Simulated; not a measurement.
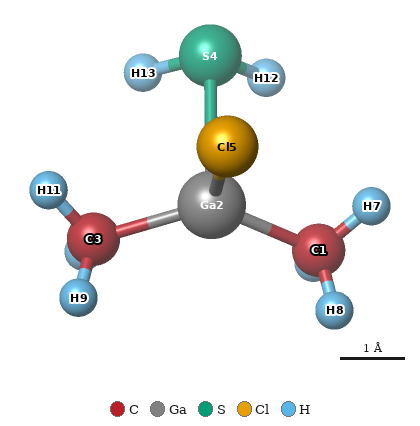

Fig. 1: The input geometry (ball-and-stick view, seen at a tilt; atoms are numbered from 1 in the order of the input). Sticks mark near contacts. Bond lengths as drawn: Cl–Ga 2.20 Å, C–Ga 1.97 Å, C–H 1.09 Å, Ga–S 2.69 Å and H–S 1.34 Å.

C2H8ClGaS: molecular dynamics (part 1 of 4)

System: C2H8ClGaS.
Method: RKS BLYP-d4/def2-SVP.

The geometry comes from this level: PBE0-D4/def2-TZVP. Figures and captions count atoms from 1; the log counts them from 0 in places.

What the program printed
```
Functional definition: BLYP
  name "BLYP"
  cite "Becke, Phys. Rev. A 38, 3098 (1988) doi:10.1103/PhysRevA.38.3098"
  cite "Lee, Yang & Parr, Phys. Rev. B 37, 785 (1988) doi:10.1103/PhysRevB.37.785"
  parameter beta = 0.0042
  parameter a = 0.04918
  parameter b = 0.132
  parameter c = 0.2533
  parameter d = 0.349
  exchange = b88_x(beta = beta)
  correlation = lyp_c(a = a, b = b, c = c, d = d)
1535 factors; their error is unknown
mean field evaluation 1: about -77909.3127 eV, gradient 8.7e1 eV
mean field evaluation 2: about -77870.7801 eV, gradient 1.3e2 eV
mean field evaluation 4: about -77926.3512 eV, gradient 1.4e1 eV
mean field evaluation 8: about -77926.7852 eV, gradient 2.5e-1 eV
mean field evaluation 16: about -77926.7137 eV, gradient 4.5e-4 eV
mean field -77926.71372931 eV, -2863.7539089284 hartree, gradient 1.9e-5 eV, S^2 0.000000; 0 other end points of the search recorded, 0 dependent functions left out
the calculation of the forces begins
reference -77926.71409631 eV, -2863.7539224153 hartree; 42, 42 occupied and 94, 94 virtual orbitals, 1535 factors
md step     0: t =     0.00 fs  T =   500.0 K  F+E_penalty+E_count = -77927.41958629 eV  E_kin = 0.710930 eV  conserved = -77926.70865629 eV  (29 SCF iters)
these checks for a lower state are left out or cut short: starts, cluster_reference, orbital_swaps, neighbouring_geometries, increment
1535 factors; their error is unknown
mean field -77926.33468635 eV, -2863.7399793566 hartree, gradient 2.6e-5 eV, S^2 0.000000; 0 other end points of the search recorded, 0 dependent functions left out
the calculation of the forces begins
reference -77926.33505375 eV, -2863.7399928584 hartree; 42, 42 occupied and 94, 94 virtual orbitals, 1535 factors
md step     1: t =     2.00 fs  T =   323.2 K  F+E_penalty+E_count = -77927.04158801 eV  E_kin = 0.459479 eV  conserved = -77926.58210889 eV  (28 SCF iters, 5 dispersion substeps)
[... from here on the SCF iterations and repeated set-up lines of each step are left out, up to the last step ...]
md step     2: t =     4.00 fs  T =   347.5 K  F+E_penalty+E_count = -77927.16350493 eV  E_kin = 0.494130 eV  conserved = -77926.66937504 eV  (28 SCF iters, 5 dispersion substeps)
md step     3: t =     6.00 fs  T =   293.2 K  F+E_penalty+E_count = -77927.06302609 eV  E_kin = 0.416865 eV  conserved = -77926.64616117 eV  (28 SCF iters, 5 dispersion substeps)
md step     4: t =     8.00 fs  T =   181.5 K  F+E_penalty+E_count = -77926.86711976 eV  E_kin = 0.258041 eV  conserved = -77926.60907892 eV  (29 SCF iters, 5 dispersion substeps)
md step     5: t =    10.00 fs  T =   299.9 K  F+E_penalty+E_count = -77927.10076574 eV  E_kin = 0.426485 eV  conserved = -77926.67428102 eV  (29 SCF iters, 5 dispersion substeps)
md step     6: t =    12.00 fs  T =   268.8 K  F+E_penalty+E_count = -77927.02003014 eV  E_kin = 0.382130 eV  conserved = -77926.63790042 eV  (29 SCF iters, 5 dispersion substeps)
md step     7: t =    14.00 fs  T =   210.6 K  F+E_penalty+E_count = -77926.95412796 eV  E_kin = 0.299495 eV  conserved = -77926.65463275 eV  (30 SCF iters, 5 dispersion substeps)
md step     8: t =    16.00 fs  T =   232.8 K  F+E_penalty+E_count = -77926.98474705 eV  E_kin = 0.330990 eV  conserved = -77926.65375693 eV  (28 SCF iters, 5 dispersion substeps)
md step     9: t =    18.00 fs  T =   184.6 K  F+E_penalty+E_count = -77926.91275655 eV  E_kin = 0.262435 eV  conserved = -77926.65032125 eV  (29 SCF iters, 5 dispersion substeps)
md step    10: t =    20.00 fs  T =   200.5 K  F+E_penalty+E_count = -77926.91760223 eV  E_kin = 0.285147 eV  conserved = -77926.63245520 eV  (29 SCF iters, 5 dispersion substeps)
md step    11: t =    22.00 fs  T =   260.6 K  F+E_penalty+E_count = -77927.04056713 eV  E_kin = 0.370587 eV  conserved = -77926.66998003 eV  (29 SCF iters, 5 dispersion substeps)
md step    12: t =    24.00 fs  T =   264.2 K  F+E_penalty+E_count = -77927.00382786 eV  E_kin = 0.375611 eV  conserved = -77926.62821716 eV  (28 SCF iters, 5 dispersion substeps)
md step    13: t =    26.00 fs  T =   329.7 K  F+E_penalty+E_count = -77927.13072098 eV  E_kin = 0.468835 eV  conserved = -77926.66188639 eV  (28 SCF iters, 5 dispersion substeps)
md step    14: t =    28.00 fs  T =   270.2 K  F+E_penalty+E_count = -77927.01927098 eV  E_kin = 0.384137 eV  conserved = -77926.63513407 eV  (28 SCF iters, 5 dispersion substeps)
md step    15: t =    30.00 fs  T =   295.8 K  F+E_penalty+E_count = -77927.04595552 eV  E_kin = 0.420552 eV  conserved = -77926.62540390 eV  (30 SCF iters, 5 dispersion substeps)
md step    16: t =    32.00 fs  T =   352.5 K  F+E_penalty+E_count = -77927.18373026 eV  E_kin = 0.501183 eV  conserved = -77926.68254738 eV  (28 SCF iters, 5 dispersion substeps)
md step    17: t =    34.00 fs  T =   239.9 K  F+E_penalty+E_count = -77926.93075559 eV  E_kin = 0.341148 eV  conserved = -77926.58960712 eV  (29 SCF iters, 5 dispersion substeps)
md step    18: t =    36.00 fs  T =   337.3 K  F+E_penalty+E_count = -77927.14708927 eV  E_kin = 0.479622 eV  conserved = -77926.66746738 eV  (29 SCF iters, 5 dispersion substeps)
md step    19: t =    38.00 fs  T =   339.1 K  F+E_penalty+E_count = -77927.13541428 eV  E_kin = 0.482121 eV  conserved = -77926.65329322 eV  (30 SCF iters, 5 dispersion substeps)
md step    20: t =    40.00 fs  T =   263.2 K  F+E_penalty+E_count = -77926.98643335 eV  E_kin = 0.374244 eV  conserved = -77926.61218961 eV  (29 SCF iters, 5 dispersion substeps)
md step    21: t =    42.00 fs  T =   377.0 K  F+E_penalty+E_count = -77927.20939420 eV  E_kin = 0.536038 eV  conserved = -77926.67335631 eV  (29 SCF iters, 5 dispersion substeps)
md step    22: t =    44.00 fs  T =   331.9 K  F+E_penalty+E_count = -77927.11437701 eV  E_kin = 0.471963 eV  conserved = -77926.64241403 eV  (28 SCF iters, 5 dispersion substeps)
md step    23: t =    46.00 fs  T =   274.6 K  F+E_penalty+E_count = -77927.03591063 eV  E_kin = 0.390490 eV  conserved = -77926.64542051 eV  (30 SCF iters, 5 dispersion substeps)
md step    24: t =    48.00 fs  T =   322.1 K  F+E_penalty+E_count = -77927.11002750 eV  E_kin = 0.457961 eV  conserved = -77926.65206643 eV  (27 SCF iters, 5 dispersion substeps)
md step    25: t =    50.00 fs  T =   276.4 K  F+E_penalty+E_count = -77927.04850701 eV  E_kin = 0.392942 eV  conserved = -77926.65556513 eV  (29 SCF iters, 5 dispersion substeps)
md step    26: t =    52.00 fs  T =   234.6 K  F+E_penalty+E_count = -77926.95713064 eV  E_kin = 0.333503 eV  conserved = -77926.62362741 eV  (29 SCF iters, 5 dispersion substeps)
md step    27: t =    54.00 fs  T =   284.9 K  F+E_penalty+E_count = -77927.08487692 eV  E_kin = 0.405045 eV  conserved = -77926.67983231 eV  (29 SCF iters, 5 dispersion substeps)
md step    28: t =    56.00 fs  T =   240.6 K  F+E_penalty+E_count = -77926.97088545 eV  E_kin = 0.342063 eV  conserved = -77926.62882266 eV  (30 SCF iters, 5 dispersion substeps)
md step    29: t =    58.00 fs  T =   241.4 K  F+E_penalty+E_count = -77926.98838866 eV  E_kin = 0.343213 eV  conserved = -77926.64517529 eV  (30 SCF iters, 5 dispersion substeps)
md step    30: t =    60.00 fs  T =   213.5 K  F+E_penalty+E_count = -77926.94432447 eV  E_kin = 0.303506 eV  conserved = -77926.64081810 eV  (29 SCF iters, 5 dispersion substeps)
md step    31: t =    62.00 fs  T =   199.0 K  F+E_penalty+E_count = -77926.92022925 eV  E_kin = 0.283001 eV  conserved = -77926.63722811 eV  (30 SCF iters, 5 dispersion substeps)
md step    32: t =    64.00 fs  T =   185.5 K  F+E_penalty+E_count = -77926.91881154 eV  E_kin = 0.263731 eV  conserved = -77926.65508060 eV  (30 SCF iters, 5 dispersion substeps)
md step    33: t =    66.00 fs  T =   154.6 K  F+E_penalty+E_count = -77926.83539834 eV  E_kin = 0.219778 eV  conserved = -77926.61562064 eV  (29 SCF iters, 5 dispersion substeps)
md step    34: t =    68.00 fs  T =   237.4 K  F+E_penalty+E_count = -77926.99874761 eV  E_kin = 0.337508 eV  conserved = -77926.66123917 eV  (30 SCF iters, 5 dispersion substeps)
md step    35: t =    70.00 fs  T =   234.0 K  F+E_penalty+E_count = -77926.97595648 eV  E_kin = 0.332669 eV  conserved = -77926.64328759 eV  (30 SCF iters, 5 dispersion substeps)
md step    36: t =    72.00 fs  T =   209.5 K  F+E_penalty+E_count = -77926.92917010 eV  E_kin = 0.297833 eV  conserved = -77926.63133731 eV  (30 SCF iters, 5 dispersion substeps)
md step    37: t =    74.00 fs  T =   263.5 K  F+E_penalty+E_count = -77927.02781528 eV  E_kin = 0.374689 eV  conserved = -77926.65312578 eV  (29 SCF iters, 5 dispersion substeps)
md step    38: t =    76.00 fs  T =   217.5 K  F+E_penalty+E_count = -77926.96425747 eV  E_kin = 0.309188 eV  conserved = -77926.65506931 eV  (30 SCF iters, 5 dispersion substeps)
md step    39: t =    78.00 fs  T =   175.1 K  F+E_penalty+E_count = -77926.87888187 eV  E_kin = 0.248920 eV  conserved = -77926.62996206 eV  (29 SCF iters, 5 dispersion substeps)
md step    40: t =    80.00 fs  T =   286.1 K  F+E_penalty+E_count = -77927.07125352 eV  E_kin = 0.406746 eV  conserved = -77926.66450785 eV  (30 SCF iters, 5 dispersion substeps)
md step    41: t =    82.00 fs  T =   277.7 K  F+E_penalty+E_count = -77927.03857149 eV  E_kin = 0.394832 eV  conserved = -77926.64373943 eV  (29 SCF iters, 5 dispersion substeps)
md step    42: t =    84.00 fs  T =   279.7 K  F+E_penalty+E_count = -77927.02511815 eV  E_kin = 0.397703 eV  conserved = -77926.62741514 eV  (30 SCF iters, 5 dispersion substeps)
md step    43: t =    86.00 fs  T =   374.8 K  F+E_penalty+E_count = -77927.21401600 eV  E_kin = 0.532930 eV  conserved = -77926.68108629 eV  (29 SCF iters, 5 dispersion substeps)
md step    44: t =    88.00 fs  T =   300.6 K  F+E_penalty+E_count = -77927.05883985 eV  E_kin = 0.427440 eV  conserved = -77926.63140003 eV  (30 SCF iters, 5 dispersion substeps)
md step    45: t =    90.00 fs  T =   288.3 K  F+E_penalty+E_count = -77927.04289990 eV  E_kin = 0.409873 eV  conserved = -77926.63302723 eV  (30 SCF iters, 5 dispersion substeps)
md step    46: t =    92.00 fs  T =   348.7 K  F+E_penalty+E_count = -77927.15535089 eV  E_kin = 0.495780 eV  conserved = -77926.65957071 eV  (30 SCF iters, 5 dispersion substeps)
md step    47: t =    94.00 fs  T =   301.3 K  F+E_penalty+E_count = -77927.05849236 eV  E_kin = 0.428365 eV  conserved = -77926.63012744 eV  (31 SCF iters, 5 dispersion substeps)
md step    48: t =    96.00 fs  T =   329.4 K  F+E_penalty+E_count = -77927.11730178 eV  E_kin = 0.468380 eV  conserved = -77926.64892172 eV  (30 SCF iters, 5 dispersion substeps)
md step    49: t =    98.00 fs  T =   317.1 K  F+E_penalty+E_count = -77927.09422304 eV  E_kin = 0.450925 eV  conserved = -77926.64329806 eV  (29 SCF iters, 5 dispersion substeps)
these checks for a lower state are left out or cut short: starts, cluster_reference, orbital_swaps, neighbouring_geometries, increment
1535 factors; their error is unknown
mean field -77926.36071505 eV, -2863.7409358936 hartree, gradient 2.6e-5 eV, S^2 0.000000; 0 other end points of the search recorded, 0 dependent functions left out
the calculation of the forces begins
reference -77926.36109229 eV, -2863.7409497571 hartree; 42, 42 occupied and 94, 94 virtual orbitals, 1535 factors
1535 factors; their error is unknown
mean field evaluation 416: about -77925.9076 eV, gradient 1.3e1 eV
mean field -77926.36071505 eV, -2863.7409358936 hartree, gradient 2.6e-5 eV, S^2 0.000000; 1 other end points of the search recorded, 0 dependent functions left out
the calculation of the forces begins
reference -77926.36109229 eV, -2863.7409497570 hartree; 42, 42 occupied and 94, 94 virtual orbitals, 1535 factors
md step    50: t =   100.00 fs  T =   259.0 K  F+E_penalty+E_count = -77927.01220563 eV  E_kin = 0.368278 eV  conserved = -77926.64392716 eV  (30 SCF iters, 5 dispersion substeps)
```

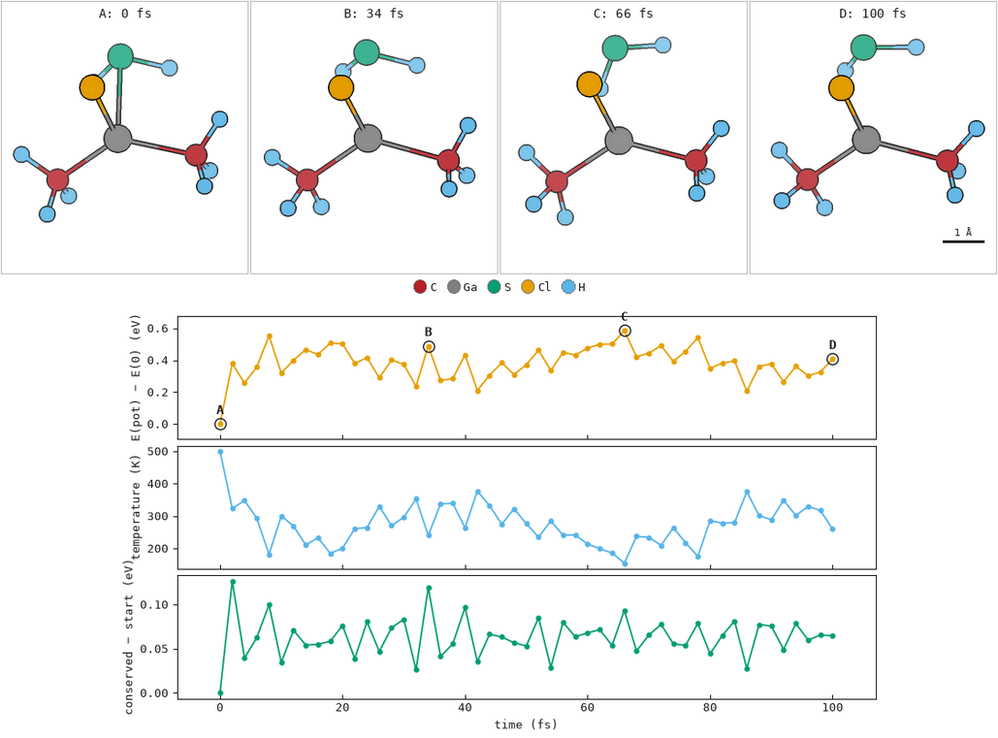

Fig. 2: Frames of the molecular dynamics (ball-and-stick, seen at a tilt) above the curves, on which the letters mark them. The trajectory kept here has 51 frames over 100 fs. The temperature starts at 500 K, ranges from 155 to 500 K and averages 259 K over the second half. The potential energy ends 0.407 eV above its first value. The conserved quantity stays within 0.13 eV. After an unweighted best fit of the last frame on the first, the root-mean-square displacement is 0.32 Å.

```
Total energy: -77927.01258287 eV, -2863.7648915943 hartree
Atom 0 at    -1.785876    -0.660268    -0.820544 Å, force     0.497353     2.267618    -0.919238 eV/Å
Atom 1 at     0.061156     0.247335    -0.734197 Å, force    -1.105693    -1.259224     0.565452 eV/Å
Atom 2 at     1.769304    -0.634307    -0.309579 Å, force     1.369955    -0.061664     0.846558 eV/Å
Atom 3 at    -0.036028     1.678010     1.949518 Å, force    -0.443573     0.306842    -0.459428 eV/Å
Atom 4 at     0.220341     2.072173    -1.797301 Å, force     0.129365     1.358290    -0.760745 eV/Å
Atom 5 at    -1.860738    -1.266360     0.020760 Å, force    -0.149213    -1.792953     2.047936 eV/Å
Atom 6 at    -2.668343     0.012839    -0.781972 Å, force     0.262458     0.290063    -0.099246 eV/Å
Atom 7 at    -1.897005    -1.257181    -1.716964 Å, force     0.126621    -0.532645    -0.726019 eV/Å
Atom 8 at     2.372330    -0.701111    -1.301128 Å, force    -0.619303    -0.252310     1.416223 eV/Å
Atom 9 at     1.587373    -1.631230     0.226801 Å, force     0.312816     0.681572    -0.937347 eV/Å
Atom 10 at     2.388063    -0.020533     0.469088 Å, force    -0.737293    -0.611345    -1.263038 eV/Å
Atom 11 at    -1.239426     1.251419     2.440413 Å, force     0.087252     0.010828    -0.026824 eV/Å
Atom 12 at     0.651652     0.879537     2.780204 Å, force     0.269254    -0.405072     0.315716 eV/Å
Dipole moment:    -0.084598    -0.345867     0.763348 e Å
```

Trajectory as extended XYZ (Å, eV, eV/Å), 51 frames, from step=0 to step=50
```
13
Properties=species:S:1:pos:R:3:forces:R:3 step=0 time_fs=0.0 energy=-77927.41959 temperature=500.0
C    -1.7380   -0.5125   -0.6562    0.1659   0.0579   0.0508
Ga    0.0688    0.2682   -0.6380    0.0015  -0.1042  -0.0455
C     1.7979   -0.6203   -0.3300   -0.1684   0.0682   0.0191
S    -0.1090    1.5320    1.7288    0.0565   0.6645  -0.2637
Cl    0.2337    2.1097   -1.8237    0.0375   0.3957  -0.2808
H    -1.8711   -1.2501    0.1388   -0.0746  -0.3749   0.4042
H    -2.4969    0.2652   -0.5538   -0.3775   0.3934   0.0541
H    -1.9083   -1.0154   -1.6114   -0.0741  -0.2491  -0.4827
H     2.1106   -1.1353   -1.2418    0.1467  -0.2546  -0.4630
H     1.7378   -1.3624    0.4696   -0.0237  -0.3777   0.4080
H     2.5703    0.1102   -0.0833    0.3838   0.3700   0.1259
H    -1.1631    0.8482    2.2049   -0.4091  -0.2776   0.1994
H     0.7673    0.7625    2.3962    0.3354  -0.3114   0.2742
13
Properties=species:S:1:pos:R:3:forces:R:3 step=1 time_fs=2.0 energy=-77927.04159 temperature=323.2
C    -1.7374   -0.5097   -0.6743    1.7925  -0.0381   3.1193
Ga    0.0652    0.2719   -0.6410    0.0284  -0.1718   0.1395
C     1.7887   -0.6185   -0.3377    0.9223  -1.2402   1.2203
S    -0.1028    1.5346    1.7324   -1.5531   1.2972  -0.9894
Cl    0.2330    2.0984   -1.8169    0.0817   0.6194  -0.4245
H    -1.8227   -1.2328    0.1626   -0.0455  -0.1903  -0.1380
H    -2.4874    0.2073   -0.5484   -1.6215   1.6864   0.1449
H    -1.8398   -0.9796   -1.5733   -0.5310  -1.7832  -3.0972
H     2.1561   -1.1120   -1.2781   -0.2244   0.0150   0.4154
H     1.7792   -1.4048    0.5406   -0.1403   0.9568  -1.4425
H     2.5928    0.0980   -0.0471   -0.2154   0.0691  -0.1338
H    -1.1698    0.8206    2.1958   -0.0266   0.0544  -0.0143
H     0.7150    0.8241    2.4265    1.5328  -1.2749   1.2005
13
Properties=species:S:1:pos:R:3:forces:R:3 step=2 time_fs=4.0 energy=-77927.16351 temperature=347.5
C    -1.7310   -0.5070   -0.6824    0.2902  -0.4220   1.0193
Ga    0.0617    0.2756   -0.6439    0.1697  -0.2424   0.2842
C     1.7826   -0.6206   -0.3414    1.7500  -1.2352   1.3311
S    -0.0986    1.5388    1.7348   -1.1611   0.3243  -0.1818
Cl    0.2323    2.0878   -1.8105    0.1192   0.8379  -0.5582
H    -1.7761   -1.2227    0.1811   -0.1329  -0.0846  -0.5544
H    -2.5400    0.2140   -0.5374   -0.2832   0.3483  -0.2304
H    -1.7916   -1.0120   -1.6539   -0.3806  -0.3308  -0.1765
H     2.1931   -1.0882   -1.2985   -0.4631   0.1079   0.8262
H     1.8153   -1.4105    0.5564   -0.3406   1.0247  -1.7749
H     2.6070    0.0885   -0.0161   -0.6523  -0.0915  -0.3567
H    -1.1776    0.7950    2.1861    0.3171   0.3359  -0.1740
H     0.7215    0.8370    2.5026    0.7676  -0.5725   0.5463
```

Cost: the run behind this (13 atoms in its input) took 91 s of wall time on 4 threads of Arm Neoverse V2. Launch command: `dft run in.yaml --threads 4 --pin off --events-out ev --progress --plain --max-ram 11315MiB`. The host was shared, so the time is rough. The program was a development build.
